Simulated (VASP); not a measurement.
## Lattice of LaSb2Au across functionals and dispersion corrections

Which functional gives the lattice of LaSb2Au as experiment finds it, and is a dearer one worth its cost? The levels: LDA, PBEsol, r2SCAN, r2SCAN + rVV10, vdW-DF-cx and r2SCAN + D4. The start is a cell from a database of measured crystal structures.

Method: LDA; plane waves and PAW (La, Sb, Au), in the first sound run; inputs show where later runs differ, in VASP 6.6.1.

### 1. The starting structure

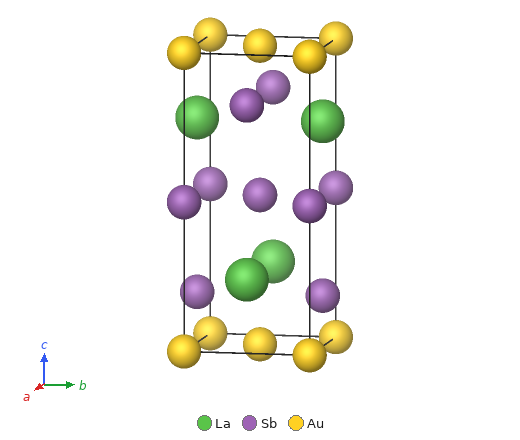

The cell as given, slightly off an axis (lanthanum green, antimony purple, gold yellow). Some periodic images of atoms are drawn too.

Coordinates:

```
La Sb Au
1.0
     4.43600    0.00000    0.00000
     0.00000    4.43600    0.00000
     0.00000    0.00000   10.43200
La Sb Au
2 4 2
Direct
  0.50000 0.00000 0.75315
  0.00000 0.50000 0.24685
  0.50000 0.00000 0.16940
  0.00000 0.50000 0.83060
  0.00000 0.00000 0.50000
  0.50000 0.50000 0.50000
  0.00000 0.00000 0.00000
  0.50000 0.50000 0.00000
```

### 2. Relaxation with LDA

The start need not lie at this functional's minimum. ISIF = 3 frees volume, shape and positions, and EDIFFG sets the threshold on forces and stress at which the search stops. LDA, the lowest rung, knows the local density alone.

INCAR

```
SYSTEM = LaSb2Au
PREC = Accurate
ENCUT = 520
EDIFF = 1E-06
NELM = 100
ISMEAR = -1
SIGMA = 0.05
LREAL = .FALSE.
ALGO = Normal
GGA = CA
NBANDS = 40
LASPH = .TRUE.
LORBIT = 11
LWAVE = .FALSE.
LCHARG = .FALSE.
KPAR = 4
NCORE = 2
IBRION = 2
NSW = 60
ISIF = 3
EDIFFG = -0.01
```

POSCAR

```
LaSb2Au
1.0
    4.4360000000      0.0000000000      0.0000000000
    0.0000000000      4.4360000000      0.0000000000
    0.0000000000      0.0000000000     10.4320000000
La Sb Au
2 4 2
Direct
    0.5000000000      0.0000000000      0.7531500000
    0.0000000000      0.5000000000      0.2468500000
    0.5000000000      0.0000000000      0.1694000000
    0.0000000000      0.5000000000      0.8306000000
    0.0000000000      0.0000000000      0.5000000000
    0.5000000000      0.5000000000      0.5000000000
    0.0000000000      0.0000000000      0.0000000000
    0.5000000000      0.5000000000      0.0000000000
```

KPOINTS

```
Automatic mesh
0
Gamma
5 5 2
0 0 0
```

Potentials, in the order of the species: La, Sb and Au (PBE family, release 64).

Launch:

```
mpirun -np 8 vasp_std
```

The log of the run:

```text
[banner, memory and clock lines left out]
running    8 mpi-ranks, on    1 nodes
 distrk:  each k-point on    2 cores,    4 groups
 distr:  one band on    2 cores,    1 groups

 POSCAR found type information on POSCAR LaSbAu
 POSCAR found :  3 types and       8 ions
|                                                                             |
|               ----> ADVICE to this user running VASP <----                  |
|                                                                             |
|     You enforced a specific xc type in the INCAR file but a different       |
|     [... a line on the potential file left out ...]
|     I HOPE YOU KNOW WHAT YOU ARE DOING!                                     |
|                                                                             |

 LDA part: xc-table for (Slater(with rela. corr.)+CA(PZ))
 , standard interpolation
 POSCAR, INCAR and KPOINTS ok, starting setup
 FFT: planning ... GRIDC
 FFT: planning ... GRID_SOFT
 FFT: planning ... GRID
 WAVECAR not read
 entering main loop
       N       E                     dE             d eps       ncg     rms          rms(c)
DAV:   1     0.590647597505E+03    0.59065E+03   -0.23391E+04   960   0.191E+03
DAV:   2     0.947279784189E+02   -0.49592E+03   -0.45696E+03  1144   0.367E+02
DAV:   3    -0.246929662298E+02   -0.11942E+03   -0.11379E+03  1400   0.181E+02
DAV:   4    -0.460072325017E+02   -0.21314E+02   -0.20236E+02  1800   0.682E+01
DAV:   5    -0.487601545929E+02   -0.27529E+01   -0.25415E+01  1776   0.227E+01    0.139E+01
DAV:   6    -0.462808522170E+02    0.24793E+01   -0.59297E+01  1688   0.466E+01    0.125E+01
DAV:   7    -0.460078568569E+02    0.27300E+00   -0.79812E+00  1584   0.221E+01    0.642E+00
DAV:   8    -0.458544189322E+02    0.15344E+00   -0.23327E+00  1584   0.849E+00    0.186E+00
DAV:   9    -0.458417346783E+02    0.12684E-01   -0.27115E-01  1680   0.359E+00    0.600E-01
DAV:  10    -0.458376920140E+02    0.40427E-02   -0.28224E-02  1688   0.105E+00    0.292E-01
DAV:  11    -0.458365254252E+02    0.11666E-02   -0.67591E-03  1744   0.549E-01    0.115E-01
DAV:  12    -0.458365403259E+02   -0.14901E-04   -0.63757E-04  1416   0.123E-01    0.372E-02
DAV:  13    -0.458365452661E+02   -0.49402E-05   -0.12916E-04  1728   0.724E-02    0.907E-03
DAV:  14    -0.458365447983E+02    0.46783E-06   -0.22441E-05  1512   0.283E-02    0.635E-03
DAV:  15    -0.458365449085E+02   -0.11025E-06   -0.14881E-06   888   0.102E-02
   1 F= -.45836545E+02 E0= -.45820778E+02  d E =-.458365E+02
 curvature:   0.00 expect dE= 0.000E+00 dE for cont linesearch  0.000E+00
 trial: gam= 0.00000 g(F)=  0.103E-01 g(S)=  0.139E+00 ort = 0.000E+00 (trialstep = 0.100E+01)
 search vector abs. value=  0.150E+00
 bond charge predicted
       N       E                     dE             d eps       ncg     rms          rms(c)
DAV:   1    -0.469907248309E+02   -0.11542E+01   -0.27127E+01  1360   0.356E+01    0.623E+00
DAV:   2    -0.459562607042E+02    0.10345E+01   -0.40488E+00  1432   0.166E+01    0.240E+00
DAV:   3    -0.458855508708E+02    0.70710E-01   -0.49724E-01  1584   0.517E+00    0.149E+00
DAV:   4    -0.458600674837E+02    0.25483E-01   -0.14402E-01  1648   0.235E+00    0.337E-01
DAV:   5    -0.458573244677E+02    0.27430E-02   -0.28566E-02  1560   0.115E+00    0.386E-01
DAV:   6    -0.458579645518E+02   -0.64008E-03   -0.57725E-03  1792   0.477E-01    0.101E-01
DAV:   7    -0.458579311084E+02    0.33443E-04   -0.99940E-04  1632   0.171E-01    0.648E-02
DAV:   8    -0.458579571240E+02   -0.26016E-04   -0.20358E-04  1736   0.879E-02    0.223E-02
DAV:   9    -0.458579589165E+02   -0.17926E-05   -0.77118E-05  1624   0.562E-02    0.984E-03
DAV:  10    -0.458579557008E+02    0.32158E-05   -0.18758E-05  1608   0.326E-02    0.436E-03
DAV:  11    -0.458579557476E+02   -0.46790E-07   -0.14932E-06   848   0.942E-03
   2 F= -.45857956E+02 E0= -.45840683E+02  d E =-.214108E-01
[... from here on, the cycles between the ionic steps are left out ...]
   3 F= -.45881273E+02 E0= -.45864735E+02  d E =-.447280E-01
   4 F= -.45900052E+02 E0= -.45883403E+02  d E =-.187790E-01
   5 F= -.45914918E+02 E0= -.45900409E+02  d E =-.336453E-01
   6 F= -.45915194E+02 E0= -.45900268E+02  d E =-.339208E-01
   7 F= -.45916685E+02 E0= -.45902154E+02  d E =-.149142E-02
   8 F= -.45917025E+02 E0= -.45902763E+02  d E =-.183176E-02
   9 F= -.45917804E+02 E0= -.45903688E+02  d E =-.778963E-03
  10 F= -.45918501E+02 E0= -.45904719E+02  d E =-.147531E-02
  11 F= -.45918568E+02 E0= -.45904907E+02  d E =-.669577E-04
  12 F= -.45918689E+02 E0= -.45905383E+02  d E =-.187850E-03
  13 F= -.45918703E+02 E0= -.45905546E+02  d E =-.201999E-03
 curvature:  -2.04 expect dE=-0.725E-04 dE for cont linesearch -0.292E-06
 trial: gam= 0.11553 g(F)=  0.195E-04 g(S)=  0.161E-04 ort = 0.604E-05 (trialstep = 0.879E+00)
 search vector abs. value=  0.404E-04
 bond charge predicted
       N       E                     dE             d eps       ncg     rms          rms(c)
DAV:   1    -0.459187919490E+02   -0.89123E-04   -0.29992E-03  1416   0.479E-01    0.488E-02
DAV:   2    -0.459187319089E+02    0.60040E-04   -0.28814E-04  1544   0.141E-01    0.239E-02
DAV:   3    -0.459187250279E+02    0.68810E-05   -0.32541E-05  1640   0.382E-02    0.155E-02
DAV:   4    -0.459187218503E+02    0.31777E-05   -0.10538E-05  1568   0.211E-02    0.352E-03
DAV:   5    -0.459187215220E+02    0.32825E-06   -0.14145E-06   776   0.106E-02
  14 F= -.45918722E+02 E0= -.45905611E+02  d E =-.187823E-04
 trial-energy change:   -0.000019  1 .order   -0.000021   -0.000032   -0.000011
 step:   1.3130(harm=  1.3130)  dis= 0.00065  next Energy=   -45.918727 (dE=-0.238E-04)
 reached required accuracy - stopping structural energy minimisation
```

Wall time 1.8 min (8 MPI ranks of AMD EPYC 9R14 (Zen 4), shared host); peak memory 1.8 GiB.

The logs omit lines about the potential files and the build; timing stands in the text.

From OUTCAR (step 2):

```text
ion  position               nearest neighbor table
   1  0.500  0.000  0.753-   4 3.24   4 3.24   4 3.24   4 3.24   8 3.40   8 3.40   7 3.40   7 3.40
                             5 3.45   5 3.45   6 3.45   6 3.45
   2  0.000  0.500  0.247-   3 3.24   3 3.24   3 3.24   3 3.24   7 3.40   8 3.40   8 3.40   7 3.40
                             5 3.45   6 3.45   5 3.45   6 3.45
   3  0.500  0.000  0.169-   7 2.84   8 2.84   8 2.84   7 2.84   2 3.24   2 3.24   2 3.24   2 3.24

  LATTYP: Found a simple tetragonal cell.
 ALAT       =     4.4360000000
 C/A-ratio  =     2.3516681695

 Subroutine GETGRP returns: Found 16 space group operations
 (whereof  8 operations were pure point group operations)

The static configuration has the point symmetry D_2d.
 The point group associated with its full space group is D_4h.

 Found     12 irreducible k-points:

   k-points           NKPTS =     12   k-points in BZ     NKDIM =     12   number of bands    NBANDS=     40

   dimension x,y,z NGX =    36 NGY =   36 NGZ =   80
   dimension x,y,z NGXF=    72 NGYF=   72 NGZF=  160

   ENCUT  =  520.0 eV  38.22 Ry    6.18 a.u.   8.25  8.25 19.40*2*pi/ulx,y,z

   NELECT =      64.0000    total number of electrons

 k-points in reciprocal lattice and weights: Automatic mesh
   0.00000000  0.00000000  0.00000000       0.020
   0.20000000  0.00000000  0.00000000       0.080
   0.40000000  0.00000000  0.00000000       0.080
   0.20000000  0.20000000  0.00000000       0.080
   0.40000000  0.20000000  0.00000000       0.160
   0.40000000  0.40000000  0.00000000       0.080
   0.00000000  0.00000000  0.50000000       0.020
   0.20000000  0.00000000  0.50000000       0.080
   0.40000000  0.00000000  0.50000000       0.080
   0.20000000  0.20000000  0.50000000       0.080
   0.40000000  0.20000000  0.50000000       0.160
   0.40000000  0.40000000  0.50000000       0.080

 average (electrostatic) potential at core
       1 -94.6417       2 -94.6417       3 -83.1354       4 -83.1354       5 -82.9075
       6 -82.9075       7 -64.8513       8 -64.8513

 E-fermi :   8.8631

 k-point     1 :       0.0000    0.0000    0.0000
  band No.  band energies     occupation
    ...
     27       7.1591      2.00000
     28       7.1591      2.00000
     29       7.4193      2.00000
     30       8.5388      1.99695
     31       8.7883      1.63382
     32       9.3266      0.00019
     33       9.3266      0.00019
     34      10.2939      0.00000
     35      10.7298      0.00000
     36      10.7926      0.00000
    ...

 k-point     2 :       0.2000    0.0000    0.0000
  band No.  band energies     occupation
    ...
     27       6.8982      2.00000
     28       7.1288      2.00000
     29       7.4819      2.00000
     30       8.5655      1.99481
     31       8.6575      1.96775
     32       8.9334      0.39370
     33       9.6750      0.00000
     34      10.0374      0.00000
     35      10.1923      0.00000
     36      10.3182      0.00000
    ...

 k-point     3 :       0.4000    0.0000    0.0000
  band No.  band energies     occupation
    ...
     29       7.7226      2.00000
     30       7.7472      2.00000
     31       7.7976      2.00000
     32       7.8759      2.00000
     33       8.8434      1.19480
     34       9.2368      0.00113
     35      10.5964      0.00000
     36      10.7668      0.00000
     37      11.0758      0.00000
     38      11.1313      0.00000
    ...

  Total        0.0253317      0.0253317     -0.0037422      0.0000000      0.0000000      0.0000000
  in kB        0.2046956      0.2046956     -0.0302393      0.0000000      0.0000000      0.0000000
  external PRESSURE =       0.1263840 kB  Pullay stress =       0.0000000 kB

  energy-cutoff  :      520.00
  volume of cell :      198.27
      direct lattice vectors                 reciprocal lattice vectors
     4.436931279 -0.000000000 -0.000000000     0.225380998  0.000000000  0.000000000
     0.000000000  4.436931279 -0.000000000    -0.000000000  0.225380998 -0.000000000
    -0.000000000  0.000000000 10.071672779     0.000000000  0.000000000  0.099288373

 POSITION                                       TOTAL-FORCE (eV/Angst)
 -----------------------------------------------------------------------------------
      2.21847      4.43693      7.53757        -0.000000      0.000000      0.003359
     -0.00000      2.21847      2.53410         0.000000     -0.000000     -0.003359
      2.21847      0.00000      1.75609         0.000000     -0.000000     -0.008120
      4.43693      2.21847      8.31559        -0.000000      0.000000      0.008120
     -0.00000      0.00000      5.03584         0.000000     -0.000000      0.000000
      2.21847      2.21847      5.03584         0.000000      0.000000      0.000000
     -0.00000      4.43693     10.07167         0.000000     -0.000000      0.000000
      2.21847      2.21847     -0.00000         0.000000      0.000000      0.000000
 -----------------------------------------------------------------------------------
    total drift:                                0.000000      0.000000     -0.000000

  FREE ENERGIE OF THE ION-ELECTRON SYSTEM (eV)
  ---------------------------------------------------
  free  energy   TOTEN  =       -45.9187215220 eV

  energy  without entropy=      -45.8924996919  energy(sigma->0) =      -45.90561061

 reached required accuracy - stopping structural energy minimisation

 total charge
# of ion       s       p       d       f       tot
--------------------------------------------------
    1        2.035   5.610   0.787   0.161   8.593
    2        2.035   5.610   0.787   0.161   8.593
    3        1.157   1.288   0.044   0.000   2.489
    4        1.157   1.288   0.044   0.000   2.489
    5        1.192   1.235   0.030   0.000   2.458
    6        1.192   1.235   0.030   0.000   2.458
    7        0.604   0.389   8.734   0.000   9.727
    8        0.604   0.389   8.734   0.000   9.727
--------------------------------------------------
tot          9.977  17.044  19.191   0.323  46.534

[... 3 further parts left out ...]
```

The k-mesh is coarse for a metal. The PAW data sets were made with PBE, though LDA sets exist; this is a small mismatch. The run keeps the 16 symmetry operations of its start, so it cannot find a distortion of lower symmetry.

Relaxation path:

```csv
step,energy less that of the first step (eV),largest force (eV/Å),pressure (GPa),volume (Å³)
1,0.0000,0.3267,-2.11,205.28
2,-0.0214,0.3630,2.20,195.41
3,-0.0447,0.3501,0.27,199.45
4,-0.0635,0.2181,0.20,199.23
5,-0.0784,0.1066,0.04,198.70
6,-0.0786,0.1142,0.06,198.77
7,-0.0801,0.0643,-0.15,199.08
8,-0.0805,0.0345,-0.30,199.30
9,-0.0813,0.0238,-0.20,199.00
10,-0.0820,0.0025,0.03,198.31
11,-0.0820,0.0029,0.03,198.32
12,-0.0821,0.0103,0.00,198.33
13,-0.0822,0.0133,-0.02,198.34
14,-0.0822,0.0081,0.01,198.27
```

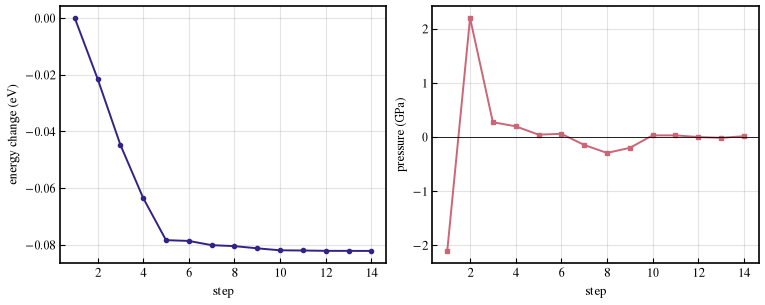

Energy and pressure along the relaxation.

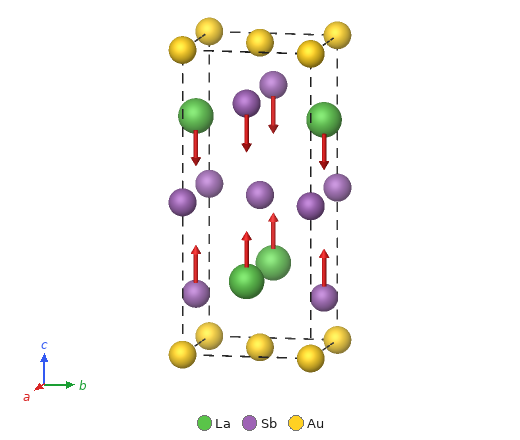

Displacements in the relaxation, exaggerated, measured against the changing cell; the longest in the cell stands for 0.05 Å. Some periodic images of atoms are drawn too.

```csv
"conventional cell, symmetrised",before,after,change
a (Å),4.436,4.437,+0.0 %
b (Å),4.436,4.437,+0.0 %
c (Å),10.432,10.072,-3.5 %
volume (Å³/atom),25.66,24.78,-3.4 %
```

The atoms that moved most (Å, as changes of fractional coordinates times the final cell):

```csv
atom,dx,dy,dz,length
Sb4,0.000,0.000,-0.050,0.050
Sb3,0.000,0.000,0.050,0.050
La2,0.000,0.000,0.048,0.048
La1,0.000,0.000,-0.048,0.048
```

The relaxed structure:

```cif
data_structure
_symmetry_space_group_name_H-M 'P 1'
_symmetry_Int_Tables_number 1
_cell_length_a 4.4369
_cell_length_b 4.4369
_cell_length_c 10.0717
_cell_angle_alpha 90.000
_cell_angle_beta 90.000
_cell_angle_gamma 90.000
_cell_volume 198.27
loop_
_atom_site_label
_atom_site_type_symbol
_atom_site_fract_x
_atom_site_fract_y
_atom_site_fract_z
_atom_site_occupancy
La1 La 0.50000 0.00000 0.74839 1
La2 La 0.00000 0.50000 0.25161 1
Sb3 Sb 0.50000 0.00000 0.17436 1
Sb4 Sb 0.00000 0.50000 0.82564 1
Sb5 Sb 0.00000 0.00000 0.50000 1
Sb6 Sb 0.50000 0.50000 0.50000 1
Au7 Au 0.00000 0.00000 0.00000 1
Au8 Au 0.50000 0.50000 0.00000 1
```

Numbers from this step:

```yaml
electrons: 64
bands: 40
irreducible_k_points: 12
symmetry_operations: 16
free_energy_toten: -45.92 eV
energy_at_zero_smearing: -45.91 eV
fermi_energy: 8.863 eV
pressure: 0.01264 GPa
metallic: yes
scf_cycles_over_all_ionic_steps: 101
```

It ends with a largest force of 0.008 eV/Å and a pressure of 0.01 GPa. The volume lies -3.4 % from that of the database's start, which holds the thermal and zero-point expansion of its experiment. LDA is known to overbind. The conventional cell has a = 4.437 and c = 10.072 Å.

(Continued in part 2 of 3.)

[Lines on the potential files, build, host, timing and source positions are cut from VASP's logs without a mark.]

[Logs are printed without paths, hosts, clocks, repeated set-up lines and the standing remarks that a program may print on its own settings, such as how far it seeks lower states.]

[Hosts, paths, dates, database ids (printed as entryN), source tags and the programs' standing remarks are cut or masked in the printed files.]

[A measured line is paired with the nearest computed mode of its activity, which favours agreement.]

[In band tables of VASP the shares of atoms and orbitals are scaled to a sum of 1 inside the atoms' spheres.]
